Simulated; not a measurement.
**Energy of CaPb along a shift of atoms along one path**

System: CaPb (Pm, 2 atoms in the cell).
Method: DFT LDA, scalar-relativistic, plane waves, PAW, no spin polarisation.

The 5 runs differ only in the geometry, by a shift of atoms along one path in a fixed cell. The shift s is measured from run 3: Ca1 moves along the Cartesian direction (0.00, −1.00, 0.00), and Pb2 with it in fixed proportion. The structure derives from a Materials Project entry.

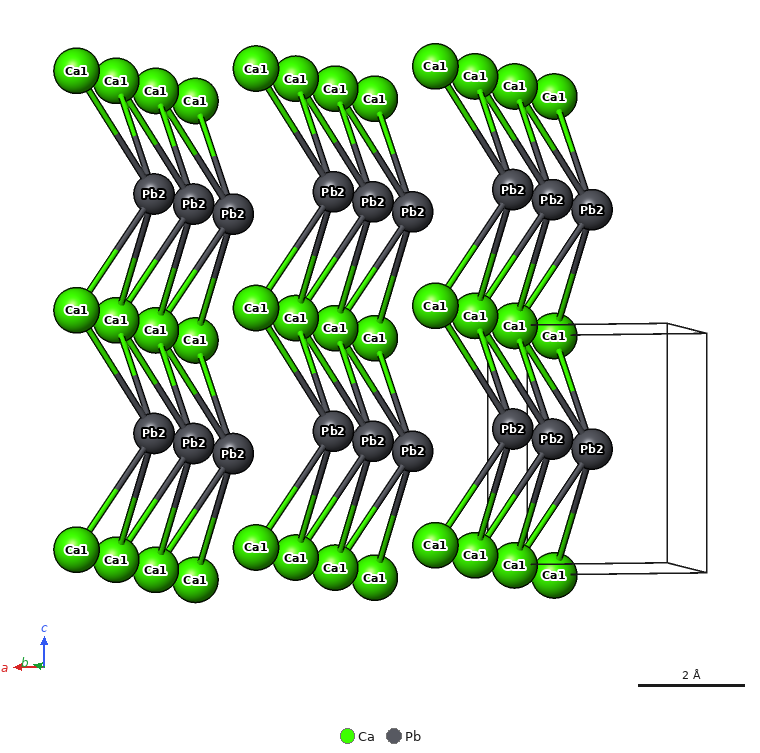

Figure 1. The structure of run 3 (ball-and-stick view of the cell of the calculation, repeated 3 × 3 × 2, seen at an oblique angle; atoms are numbered from 1 in the order of the input).

**Input of run 3**
```yaml
crystal:
  lattice:
    - [3.4684021342, 0.0, 0.0]
    - [0.0, 3.4684021342, 0.0]
    - [0.0, 0.0, 4.5272385114]
  atoms:
    - { symbol: Ca, position: [-0.1349324507, -0.0674662254, 0.0] }
    - { symbol: Pb, position: [0.5260995307, 0.5130497653, 0.5] }
basis:
  ecutwfc: 420
kpoints:
  mp_grid: { grid: [14, 14, 10] }
hamiltonian:
  xc: lda
scf:
  occupations: { method: gaussian, width: 0.15 }
output:
  forces: true
  stress: true
  eigenvalues: true
```

Command:
```bash
dft run input.yaml --threads 1 --pin off --max-ram 2048MiB --backend cpu --events-out ev --progress --plain --runs-dir out
```

Run 4 differs from it as follows:
```diff
-    - { symbol: Ca, position: [-0.1349324507, -0.0674662254, 0.0] }
-    - { symbol: Pb, position: [0.5260995307, 0.5130497653, 0.5] }
+    - { symbol: Ca, position: [-0.1349324507, -0.101199338, 0.0] }
+    - { symbol: Pb, position: [0.5260995307, 0.519574648, 0.5] }
```

**Results, with one run withheld**

```csv
run,shift s of Ca1 (Å),"free energy per atom, from the lowest run given (meV)",pressure (GPa),force along the path (eV/Å)
1,−0.2340,0.00,2.46,0.000
2,−0.1170,13.68,2.67,−0.466
3,0.0000,54.25,3.27,−0.917
4,0.1170,?,?,?
5,0.2340,210.19,5.60,−1.722
```

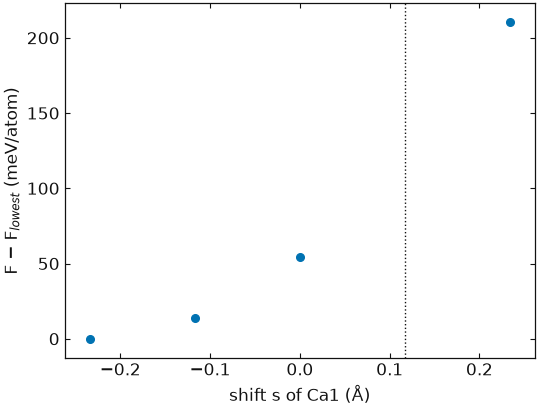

Figure 2. Free energy per atom of the runs given; the dotted line marks run 4.

What should run 4 give?

A quadratic polynomial in the coordinate, fitted to the 4 runs given, misses them by at most 0.43 meV per atom. With x = s + 0.0293, it reads F = 41.558 + 394.88 x + 933.45 x² (meV per atom). At run 4 it gives 119.31 meV per atom, and the run itself gives 120.42. The slope of the fit gives a force −dF/ds of −1.336 eV/Å along the path (summed over the atoms that move), and the printed forces give −1.339 eV/Å. The fit has no minimum inside this range. So low a polynomial doesn't follow these energies more closely.

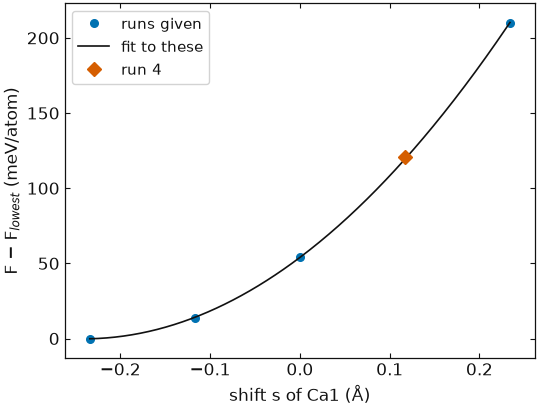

Figure 3. The fit and the withheld run.

**Output, shortened to warnings, some set-up lines, iterations and results (run 4)**
```
Basis set: ecut = 420 eV, 1035 PW (Γ)
Symmetry: 2 space group operations
k-points: 600 of 1960 (time reversal used)
Initial density: superposition of atomic densities (neutral atoms: chi_scale 0, normalization atom), corrected by the library's trained network
[...]
SCF iter   1: F=—  HF=-13375.707301 eV  |F-HF|=—  |Δ(HF+E_count)|=         —  Δρ=5.53e-3  dr2=1.11e-2  ethr=1.77e-3  ⟨swp⟩=7.4  Hψ=61659  notcnv=0
SCF iter   2: F=—  HF=-13375.705711 eV  |F-HF|=—  |Δ(HF+E_count)|=   1.59e-3  Δρ=2.87e-3  dr2=2.79e-3  ethr=4.62e-5  ⟨swp⟩=1.3  Hψ=15134  notcnv=0
SCF iter   3: F=—  HF=-13375.705070 eV  |F-HF|=—  |Δ(HF+E_count)|=   6.41e-4  Δρ=3.87e-4  dr2=1.08e-4  ethr=1.16e-5  ⟨swp⟩=2.9  Hψ=16795  notcnv=0
SCF iter   4: F=—  HF=-13375.705061 eV  |F-HF|=—  |Δ(HF+E_count)|=   8.50e-6  Δρ=1.16e-4  dr2=1.26e-5  ethr=4.50e-7  ⟨swp⟩=2.0  Hψ=11327  notcnv=0
SCF iter   5: F=—  HF=-13375.705061 eV  |F-HF|=—  |Δ(HF+E_count)|=   4.00e-7  Δρ=3.55e-5  dr2=1.41e-6  ethr=5.27e-8  ⟨swp⟩=1.8  Hψ=10205  notcnv=0
SCF iter   6: F=—  HF=-13375.705061 eV  |F-HF|=—  |Δ(HF+E_count)|=   2.32e-7  Δρ=1.12e-5  dr2=1.05e-7  ethr=5.86e-9  ⟨swp⟩=2.4  Hψ=12273  notcnv=0
SCF iter   7: F=-13375.705061 eV  HF=-13375.705061 eV  |F-HF|=1.61e-9  |Δ(HF+E_count)|=   2.73e-8  Δρ=3.98e-6  dr2=6.68e-9  ethr=4.17e-10  ⟨swp⟩=5.1  Hψ=40740  notcnv=0
SCF 1 converged in 7 iterations: F = -13375.705061 eV  dr2 = 6.68e-9
SCF converged after 7 iterations
Free energy (F): -13375.705061 eV
Harris-Foulkes:  -13375.705061 eV  (|F-HF|=1.61e-9)
Internal energy: -13375.694577 eV  (E = F + TS)
E sigma→0 (E₀):  -13375.699819 eV
Entropy (-TS):   -0.010484 eV (-5.242 meV/atom)
Fermi energy:    10.003834 eV
--- Per-component energies (eV) ---
  E_band       = -162.468336
  E_kinetic    = 573.704998
  E_local      = -1747.851834  (includes V_loc(G=0)·N_el)
  E_nonlocal   = 420.827444
  E_hartree    = 651.813939
  E_xc         = -355.924128
  E_vxc        = -305.724449  (∫ρ·V_xc dr)
  E_paw        = -10921.387288  (= ΣΔE_a)
  E_vpaw       = -407.050920  (= ΣTr[D̂ρ^β])
  E_aug_tail   = 0.000042  (compensation charges beyond the density's cutoff)
  E_ewald      = -1997.083202
  E_core_change = 0.205452  (= ΣΔE_core)
  E_smearing   = -0.010484  (= −TS)
  E_closure    = 0.000000  (closes the sum)
  Σ components = -13375.705061   (vs F -13375.705061, Δ=0.00e0)
--- Forces (eV/Å), atoms counted from 1 ---
  atom   1  Ca     1.24114082     1.12232682     0.00000000
  atom   2  Pb    -1.24114412    -1.12232771     0.00000000
  max |Σ_I F_I| component: 3.30e-6 eV/Å
--- Stress (GPa, compression-positive) ---
        1.444360       3.034641       0.000000
        3.034641       2.503986       0.000000
        0.000000       0.000000       8.836551
  P = ⅓ Tr σ = 4.2616 GPa (42.616 kbar)
```

Notes: Spin–orbit coupling is left out, which matters for Pb.

Cost: 5 timed runs behind this (LDA single point; inputs of 2 atoms) needed 25 to 41 s of wall time each (median 39 s), on one thread of Arm Neoverse V2. The hosts were shared with other jobs. The program was a development build.
